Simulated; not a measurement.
## Run report: CaC₂, geometry relaxation

System: CaC₂ (3 atoms in the cell).
Method: DFT PBEsol, scalar-relativistic, plane waves, PAW, no spin polarisation.

The structure was made by swapping elements on the sites of another compound; it need not be a known phase. It belongs to a series of runs on one base structure; here: Sr -> Ca on all its sites, cell and atoms relaxed.

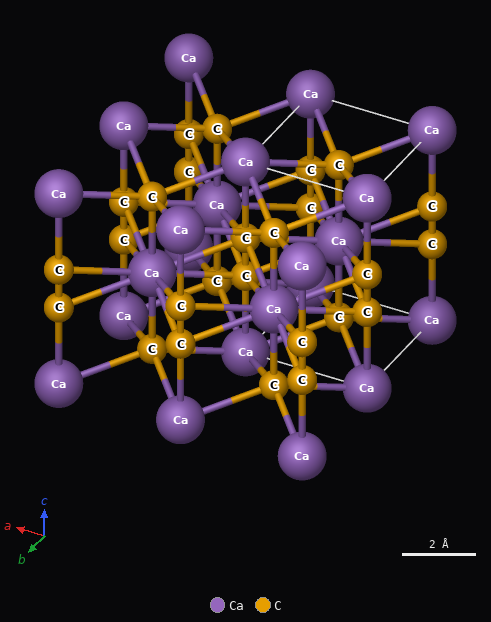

*The starting structure (ball-and-stick view of the cell 2 times as large as that of the calculation, set on its symmetry axes, repeated 2 × 2 × 1, seen at an oblique angle). An atom can appear more than once, as a periodic image.*

Near neighbours in the periodic cell (some may lie outside the picture): Ca has 10 C at 2.54 to 2.78 Å; C has 1 C at 1.26 Å and 5 Ca at 2.54 to 2.78 Å.

Input file:
```yaml
crystal:
  lattice:
    - [-1.9114816777, 1.9114816777, 3.1704813483]
    - [1.9114816777, -1.9114816777, 3.1704813483]
    - [1.9114816777, 1.9114816777, -3.1704813483]
  atoms:
    - { symbol: Ca, position: [0.0, 0.0, 0.0] }
    - { symbol: C, position: [0.4006733734, 0.4006733734, 0.0] }
    - { symbol: C, position: [0.5993266266, 0.5993266266, 0.0] }
basis:
  ecutwfc: 420
kpoints:
  mp_grid: { grid: [10, 10, 10] }
hamiltonian:
  xc: pbesol
scf:
  occupations: { method: gaussian, width: 0.02 }
output:
  forces: true
  stress: true
  eigenvalues: true
  write_density: true
  write_potential: true
  elf: true
  volumetric_format: npy
relax:
  adjacent_minimum: "off"
  f_tol: 0.01
  max_steps: 60
  cell: { stress_tol: 0.1 }
```

Launched with:
```bash
dft run input.yaml --threads 1 --pin off --max-ram 2560MiB --backend cpu --events-out ev --progress --plain --runs-dir out
```

Output:
```
Engine: dft, x86_64-unknown-linux-gnu
Pseudopotentials: kind: paw
Pseudopotential: Ca, paw, valence charge 10, recommended cutoff 420 eV (normal), Ca.paw
Pseudopotential: C, paw, valence charge 4, recommended cutoff 420 eV (normal), C.paw
Functional definition: PBEsol
  exchange = pbesol_x
  correlation = pbesol_c
Crystal: 3 atoms, lattice volume = 46.337 Å³
Basis set: ecut = 420 eV, 903 PW (Γ), exchange–correlation on 60×60×60 points (8 copies of the dense FFT grid, shifted against one another)
Bands: 13, of which v1, the nominal top of the filled ones, is band 9 counted from 1 (8 counted from 0)
Symmetry: 16 space group operations
Space group: I4/mmm (ITA 139), of the structure as read, at distance tolerance 3.6e-5 Å
k-points: 102 of 1000
Non-local potential: Ca, projectors of the file, l = 0: 3, l = 1: 2, l = 2: 2
Non-local potential: C, projectors of the file, l = 0: 2, l = 1: 2, l = 2: 1
PAW form: soft (Blöchl's): semilocal exchange-correlation on the pseudo side does not see the compensation charge
PAW frozen core: Ca, regenerated for the run's functional, and the local potential with it (the file was generated under x = pbe(κ = 0.804, μ = 0.2195149727645171), c = pbe(β = 0.06672455060314922))
PAW frozen core: C, regenerated for the run's functional, and the local potential with it (the file was generated under x = pbe(κ = 0.804, μ = 0.2195149727645171), c = pbe(β = 0.06672455060314922))
PAW one-centre angular grid: Ca, 110 points (default); XC on 64 Gauss nodes
PAW one-centre angular grid: C, 110 points (default); XC on 64 Gauss nodes
Initial density: superposition of atomic densities (neutral atoms: chi_scale 0, normalization atom), corrected by the library's trained network
Initial wavefunctions: pseudopotential atomic-orbital guess
Functional: x = pbesol(κ = 0.804, μ = 0.12345679012345678), c = pbesol(β = 0.046)
SCF iter   1: F=—  HF=-2286.896715 eV  |F-HF|=—  |Δ(HF+E_count)|=         —  Δρ=6.09e-3  dr2=2.11e-2  ethr=1.77e-3  ⟨swp⟩=6.3  Hψ=8664  notcnv=0
preconditioner: auto → none  [insulator: Δε(μ)=0.970 eV  Ē_g=15.390 eV  σ=0.020 eV  W_gap=1.00  n_scr=14 (ndim 8)  ℏωp=21.8 eV  f_vac=0.000  D(μ)=0.00/eV (n_scr^D=0)  ε∞_Penn≈3.0]
SCF iter   2: F=—  HF=-2286.889931 eV  |F-HF|=—  |Δ(HF+E_count)|=   6.78e-3  Δρ=1.62e-3  dr2=1.03e-3  ethr=1.17e-4  ⟨swp⟩=2.1  Hψ=2868  notcnv=0
SCF iter   3: F=—  HF=-2286.890095 eV  |F-HF|=—  |Δ(HF+E_count)|=   1.64e-4  Δρ=4.49e-4  dr2=3.87e-5  ethr=5.72e-6  ⟨swp⟩=2.3  Hψ=2277  notcnv=0
SCF iter   4: F=—  HF=-2286.890145 eV  |F-HF|=—  |Δ(HF+E_count)|=   5.06e-5  Δρ=5.10e-5  dr2=1.70e-6  ethr=2.15e-7  ⟨swp⟩=2.6  Hψ=1982  notcnv=0
SCF iter   5: F=—  HF=-2286.890146 eV  |F-HF|=—  |Δ(HF+E_count)|=   3.12e-7  Δρ=2.39e-5  dr2=4.18e-7  ethr=9.43e-9  ⟨swp⟩=2.8  Hψ=2190  notcnv=0
SCF iter   6: F=-2286.890146 eV  HF=-2286.890146 eV  |F-HF|=9.78e-9  |Δ(HF+E_count)|=   1.47e-7  Δρ=4.39e-6  dr2=1.20e-8  ethr=5.56e-10  ⟨swp⟩=6.9  Hψ=7881  notcnv=0
SCF 1 converged in 6 iterations: F = -2286.890146 eV  dr2 = 1.20e-8
  greatest PAW one-centre occupation: 0.995 electrons in one spin orbital (limit 2), on the Ca atom at site 0 (counted from 0), in its partial waves of l = 0
relax step   1: F+E_penalty+E_count = -2286.89014563 eV  Δ(F+E_penalty+E_count) = +0.000e0 eV  max|allowed force component| = 4.011e-3 eV/Å  Δτ_max = 0.0000 Å  P = -0.115 GPa  Ω = 46.337 Å³  (6 SCF iters, dr2 threshold 1.00e-7 eV, accepted)
Crystal: 3 atoms, lattice volume = 46.183 Å³
Initial density: handed on by an earlier stage of this run
Initial wavefunctions: those handed on with the density
iter 1 solved again at ethr=1.93e-7 eV; its pass at ethr=3.10e-3 eV (dr2=3.48e-5 eV) is discarded
SCF iter   1: F=—  HF=-2286.890383 eV  |F-HF|=—  |Δ(HF+E_count)|=         —  Δρ=2.44e-4  dr2=3.02e-5  ethr=1.93e-7  ⟨swp⟩=2.3  Hψ=9704  notcnv=0
preconditioner: auto → none  [insulator: Δε(μ)=1.051 eV  Ē_g=15.431 eV  σ=0.020 eV  W_gap=1.00  n_scr=14 (ndim 8)  ℏωp=21.9 eV  f_vac=0.000  D(μ)=0.00/eV (n_scr^D=0)  ε∞_Penn≈3.0]
SCF iter   2: F=—  HF=-2286.890372 eV  |F-HF|=—  |Δ(HF+E_count)|=   1.05e-5  Δρ=8.33e-5  dr2=2.57e-6  ethr=1.68e-7  ⟨swp⟩=2.0  Hψ=1809  notcnv=0
SCF iter   3: F=—  HF=-2286.890372 eV  |F-HF|=—  |Δ(HF+E_count)|=   4.69e-7  Δρ=2.55e-5  dr2=1.94e-7  ethr=1.43e-8  ⟨swp⟩=2.4  Hψ=2147  notcnv=0
iter 4 did not close the SCF: its close was put off for the readings that it lacked (scf_convergence_deferred on its scf_iter line)
SCF iter   4: F=-2286.890372 eV  HF=-2286.890372 eV  |F-HF|=5.93e-10  |Δ(HF+E_count)|=   1.77e-9  Δρ=4.63e-6  dr2=6.34e-9  ethr=1.08e-9  ⟨swp⟩=2.7  Hψ=2114  notcnv=0
iter 5 did not close the SCF: its close was put off for the readings that it lacked (scf_convergence_deferred on its scf_iter line)
SCF iter   5: F=-2286.890372 eV  HF=-2286.890372 eV  |F-HF|=1.78e-10  |Δ(HF+E_count)|=   1.21e-9  Δρ=1.11e-6  dr2=2.38e-10  ethr=3.52e-11  ⟨swp⟩=2.9  Hψ=2188  notcnv=0
SCF iter   6: F=-2286.890372 eV  HF=-2286.890372 eV  |F-HF|=4.55e-13  |Δ(HF+E_count)|=  2.02e-10  Δρ=1.08e-7  dr2=3.70e-12  ethr=1.32e-12  ⟨swp⟩=4.9  Hψ=6324  notcnv=0
SCF 2 converged in 6 iterations: F = -2286.890372 eV  dr2 = 3.70e-12
relax step   2: F+E_penalty+E_count = -2286.89037184 eV  Δ(F+E_penalty+E_count) = -2.262e-4 eV  max|allowed force component| = 8.263e-3 eV/Å  Δτ_max = 0.0005 Å  P = +0.078 GPa  Ω = 46.183 Å³  energy of the carried Pulay correction = +2.094e-4 eV  (6 SCF iters, accepted)
Initial wavefunctions: pseudopotential atomic-orbital guess (no wavefunctions were taken with the density)
iter 1 solved again at ethr=9.38e-7 eV; its pass at ethr=3.10e-3 eV (dr2=1.69e-4 eV) is discarded
SCF iter   1: F=—  HF=-2286.890197 eV  |F-HF|=—  |Δ(HF+E_count)|=         —  Δρ=1.02e-5  dr2=6.66e-9  ethr=9.38e-7  ⟨swp⟩=3.0  Hψ=12119  notcnv=0
eigensolver tolerance schedule: the retry pair's looser diagonalisation over-reported the residual by 25354.78 of it (diagonalisation noise at an unbounded share of the residual, at the tolerance the schedule requests for it); recorded, not acted on — ethr = c·dr2/N_el stays at c = 1.0e-1
preconditioner: auto → none  [insulator: Δε(μ)=1.048 eV  Ē_g=15.430 eV  σ=0.020 eV  W_gap=1.00  n_scr=14 (ndim 8)  ℏωp=21.9 eV  f_vac=0.000  D(μ)=0.00/eV (n_scr^D=0)  ε∞_Penn≈3.0]
SCF iter   2: F=—  HF=-2286.890194 eV  |F-HF|=—  |Δ(HF+E_count)|=   3.48e-6  Δρ=5.11e-6  dr2=1.77e-9  ethr=3.70e-11  ⟨swp⟩=3.5  Hψ=2957  notcnv=0
SCF iter   3: F=—  HF=-2286.890194 eV  |F-HF|=—  |Δ(HF+E_count)|=   4.47e-9  Δρ=1.04e-6  dr2=3.66e-10  ethr=9.82e-12  ⟨swp⟩=2.0  Hψ=1836  notcnv=0
iter 4 did not close the SCF: its close was put off for the readings that it lacked (scf_convergence_deferred on its scf_iter line)
SCF iter   4: F=-2286.890194 eV  HF=-2286.890194 eV  |F-HF|=6.37e-12  |Δ(HF+E_count)|=  7.55e-11  Δρ=3.65e-7  dr2=3.15e-11  ethr=2.03e-12  ⟨swp⟩=2.0  Hψ=1727  notcnv=0
iter 5 did not close the SCF: its close was put off for the readings that it lacked (scf_convergence_deferred on its scf_iter line)
SCF iter   5: F=-2286.890194 eV  HF=-2286.890194 eV  |F-HF|=9.09e-13  |Δ(HF+E_count)|=  1.36e-12  Δρ=8.23e-8  dr2=2.33e-12  ethr=1.00e-12  ⟨swp⟩=1.0  Hψ=1326  notcnv=0
iter 6 did not close the SCF: its close was put off for the readings that it lacked (scf_convergence_deferred on its scf_iter line)
SCF iter   6: F=-2286.890194 eV  HF=-2286.890194 eV  |F-HF|=4.55e-13  |Δ(HF+E_count)|=    0.00e0  Δρ=9.18e-9  dr2=2.19e-14  ethr=1.00e-12  ⟨swp⟩=1.0  Hψ=1326  notcnv=0
iter 7 did not close the SCF: its close was put off for the readings that it lacked (scf_convergence_deferred on its scf_iter line)
SCF iter   7: F=-2286.890194 eV  HF=-2286.890194 eV  |F-HF|=9.09e-13  |Δ(HF+E_count)|=  4.55e-13  Δρ=5.15e-9  dr2=7.85e-15  ethr=1.00e-12  ⟨swp⟩=1.0  Hψ=1326  notcnv=0
SCF iter   8: F=-2286.890194 eV  HF=-2286.890194 eV  |F-HF|=4.55e-13  |Δ(HF+E_count)|=    0.00e0  Δρ=5.18e-10  dr2=9.01e-17  ethr=1.00e-12  ⟨swp⟩=3.0  Hψ=4262  notcnv=0
SCF 3 converged in 8 iterations: F = -2286.890194 eV  dr2 = 9.01e-17
relax step   3: F+E_penalty+E_count = -2286.89019361 eV  Δ(F+E_penalty+E_count) = +1.782e-4 eV  max|allowed force component| = 8.095e-3 eV/Å  Δτ_max = 0.0000 Å  P = +0.071 GPa  Ω = 46.183 Å³  stress off target by 7.58e-2 GPa  SCF on the basis re-selected at this cell (its energy is not comparable with the rows above)  (8 SCF iters)
```

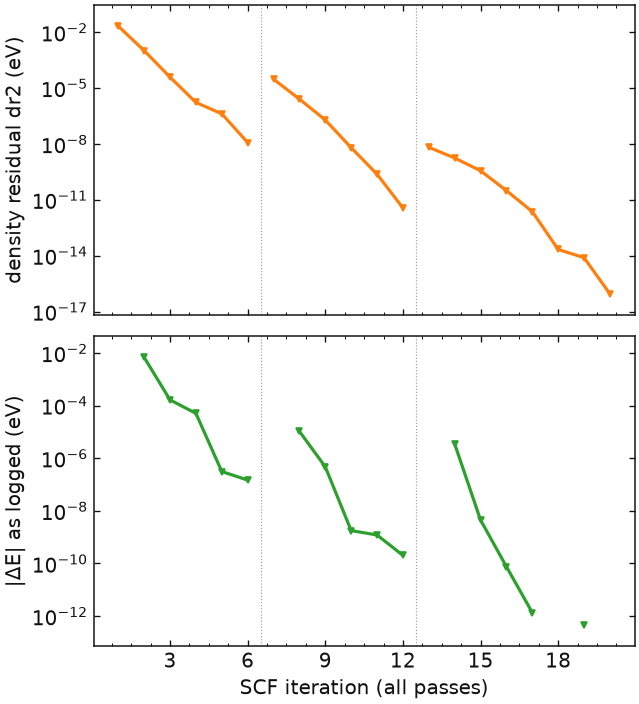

*Convergence of the self-consistent field: density residual dr2 and size of the energy change against the SCF iteration. The dotted lines part the SCF passes of the relaxation: geometry steps, rejected trials and re-solves on a re-selected basis.*

The passes take 6, 6 and 8 iterations.

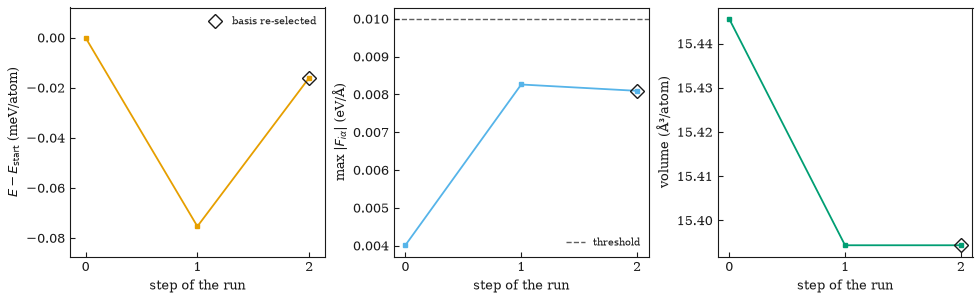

*Progress of the relaxation, step by step (the first geometry is step 0 here and step 1 in the log).*

The atoms keep their places relative to the cell (all moves are under 0.005 Å). After 1 geometry step the energy has fallen by 0.1 meV per atom. The largest force component goes from 0.004 to 0.0081 eV/Å. Pressure: −0.12 GPa at the start and 0.07 GPa at the end. A last SCF at the same geometry on a re-selected plane-wave basis shifts the energy by +0.1 meV per atom.

```
basis re-selected at this cell: Δ(F+E_penalty+E_count) = +1.782e-4 eV, ΔP = -0.006 GPa vs the last step (what re-selecting the basis moved, of the pressure what is left beyond the Pulay correction that the steps carried, after the strain that the cell walked since its last selection, with what the two solves' SCF thresholds leave and, on support functions, any second-order correction that the steps lacked; it is no measure of the basis error at this ecutwfc). This SCF's stress stands 7.58e-2 GPa from its target on what of the cell is left free (relax.cell.stress_tol is 1.00e-1 GPa) and its largest allowed force component is 8.10e-3 eV/Å (relax.f_tol is 1.00e-2 eV/Å): within both
SCF converged after 8 iterations
Free energy (F): -2286.890194 eV
Harris-Foulkes:  -2286.890194 eV  (|F-HF|=4.55e-13)
Internal energy: -2286.890194 eV  (E = F + TS)
E sigma→0 (E₀):  -2286.890194 eV
Fermi energy:    5.726002 eV
--- Per-component energies (eV) ---
  E_band       = -144.938087
  E_kinetic    = 450.690333
  E_local      = -937.750523  (includes V_loc(G=0)·N_el)
  E_nonlocal   = 120.798667
  E_hartree    = 292.680438
  E_xc         = -229.607601
  E_vxc        = -286.715127  (∫ρ·V_xc dr)
  E_paw        = -1026.690163  (= ΣΔE_a)
  E_vpaw       = -77.322321  (= ΣTr[D̂ρ^β])
  E_aug_tail   = 0.000008  (compensation charges beyond the density's cutoff)
  E_ewald      = -957.172348
  E_core_change = 0.160995  (= ΣΔE_core)
  E_smearing   = -0.000000  (= −TS)
  E_closure    = 0.000000  (closes the sum)
  Σ components = -2286.890194   (vs F -2286.890194, Δ=0.00e0)
--- Forces (eV/Å), atoms counted from 1 ---
  atom   1  Ca     0.00000000     0.00000000     0.00000000
  atom   2  C      0.00000000    -0.00000000     0.00809512
  atom   3  C      0.00000000    -0.00000000    -0.00809512
  max |Σ_I F_I| component: 1.39e-16 eV/Å
--- Stress (GPa, compression-positive) ---
        0.069102       0.000000       0.000000
        0.000000       0.069102       0.000000
        0.000000       0.000000       0.075828
  P = ⅓ Tr σ = 0.0713 GPa (0.713 kbar)
--- Band table (eV; the first three rows and the last of 102) ---
  k-point 0: bands = ["-33.4273", "-14.5273", "-14.5273", "-14.4114", "-7.7134", "2.3930", "2.9807", "4.2480", "4.2480", "8.2845", "8.2845", "9.5423", "10.4972"]
  k-point 1: bands = ["-33.4253", "-14.5491", "-14.5363", "-14.4151", "-7.6391", "2.3437", "2.8457", "4.0404", "4.1462", "8.0091", "8.7113", "9.8900", "10.7847"]
  k-point 2: bands = ["-33.4201", "-14.5977", "-14.5597", "-14.4249", "-7.4810", "2.1767", "2.5662", "3.8535", "3.9352", "7.4049", "9.8229", "10.7578", "11.1441"]
  k-point 101: bands = ["-33.4169", "-14.5580", "-14.5580", "-14.5436", "-7.4091", "0.5658", "3.5809", "3.5809", "5.1915", "8.3517", "11.2825", "11.6429", "11.9833"]
--- Relaxed structure (2 steps of the walk, 2 accepted, 1 SCFs on fresh bases) ---
  F+E_penalty+E_count = -2286.89019361 eV   max|allowed force component| = 8.095e-3 eV/Å   (the final SCF, on the basis selected at the relaxed cell)
  cell:  # Å, volume = 46.1831 Å³
    - [-1.909050600361354, 1.909050600361354, 3.168020574783403]
    - [1.909050600361354, -1.909050600361354, 3.168020574783403]
    - [1.909050600361354, 1.909050600361354, -3.168020574783403]
  atoms:
    - { symbol: Ca, position: [5.699461445430338e-21, 5.699461445430212e-21, -5.824948583543888e-35] }
    - { symbol: C, position: [0.4005954229922876, 0.4005954229922876, 5.431370976547678e-35] }
    - { symbol: C, position: [0.5994045770077123, 0.5994045770077123, 3.9357760699620807e-36] }
```

Trajectory as extended XYZ (Å, eV, eV/Å), 3 frames, from step=1 to step=3:
```
3
Lattice="-1.9115 1.9115 3.1705 1.9115 -1.9115 3.1705 1.9115 1.9115 -3.1705" Properties=species:S:1:pos:R:3:forces:R:3 step=1 energy=-2286.89015 pressure_GPa=-0.12
Ca    0.0000    0.0000    0.0000    0.0000   0.0000   0.0000
C     0.0000    0.0000    2.5407    0.0000   0.0000  -0.0040
C     0.0000    0.0000    3.8003    0.0000   0.0000   0.0040
3
Lattice="-1.9091 1.9091 3.1680 1.9091 -1.9091 3.1680 1.9091 1.9091 -3.1680" Properties=species:S:1:pos:R:3:forces:R:3 step=2 energy=-2286.89037 pressure_GPa=0.08
Ca    0.0000    0.0000    0.0000    0.0000   0.0000   0.0000
C     0.0000    0.0000    2.5382    0.0000   0.0000   0.0083
C     0.0000    0.0000    3.7979    0.0000   0.0000  -0.0083
3
Lattice="-1.9091 1.9091 3.1680 1.9091 -1.9091 3.1680 1.9091 1.9091 -3.1680" Properties=species:S:1:pos:R:3:forces:R:3 step=3 energy=-2286.89019 pressure_GPa=0.07
Ca    0.0000    0.0000    0.0000    0.0000   0.0000   0.0000
C     0.0000    0.0000    2.5382    0.0000   0.0000   0.0081
C     0.0000    0.0000    3.7979    0.0000   0.0000  -0.0081
```

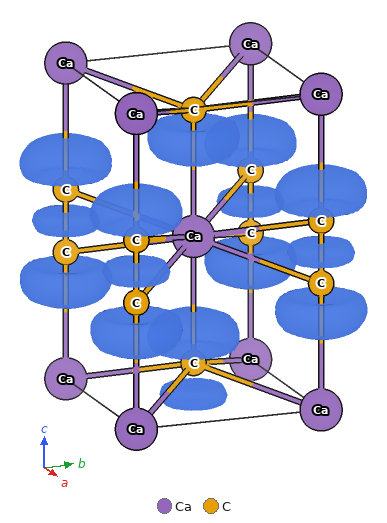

*Isosurface of the electron localisation function at 0.8 (blue), seen slightly off an axis. Core shells and regions of very low density are left out. Sticks mark near contacts. The outline is the cell set on symmetry axes.*

Profiles from the grid: C–C (1.26 Å): the ELF peaks at about 0.90 between the atoms (inside overlapping PAW spheres, so only a guide) (a double or triple bond). Ca–C (2.54 Å): the ELF is about 0.20 at the midpoint (ionic bonding with no shared pair). Core electrons are frozen (PAW), so the fields are smoothed inside the atomic spheres.

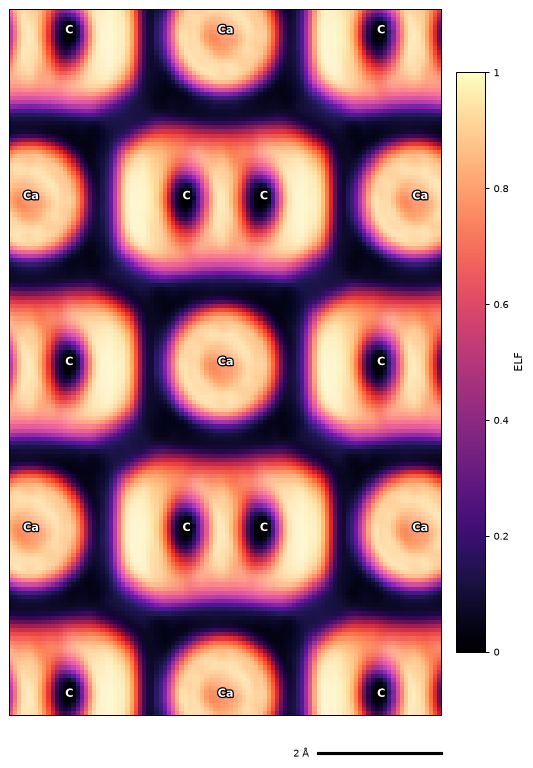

*ELF on the (110) plane of the conventional cell.*

C–C (1.26 Å): the ELF peaks at about 0.90 between the atoms (inside overlapping PAW spheres, so only a guide) (a multiple bond by its length, whose ELF region spreads away from the axis). Ca–C (2.54 Å): the ELF is about 0.20 at the midpoint (a closed-shell, largely ionic contact). The strong features right at Ca lie inside the PAW spheres (semicore, d or f shells) and say nothing about bonding.

Results in brief:

| quantity | value |
| --- | --- |
| outcome | converged |
| space group (tolerance 0.01 Å) | I4/mmm (139) |
| electrons treated | 18 |
| free energy | −2286.8902 eV |
| Fermi energy | 5.726 eV |
| gap on the k-point mesh | 1.05 eV |
| pressure | 0.07 GPa |
| final volume | 46.18 Å³ |
| largest force (length of the vector) at the end | 0.008 eV/Å |
| final cell | a = 4.162 Å, b = 4.162 Å, c = 4.162 Å, α = 125.40°, β = 125.40°, γ = 80.88° |
| hardware | 1 thread of Intel Xeon @ 2.50GHz (Skylake/Cascade Lake), 16 GiB of memory available, shared host |
| wall time | 12 s |
| peak memory | 0.43 GiB |
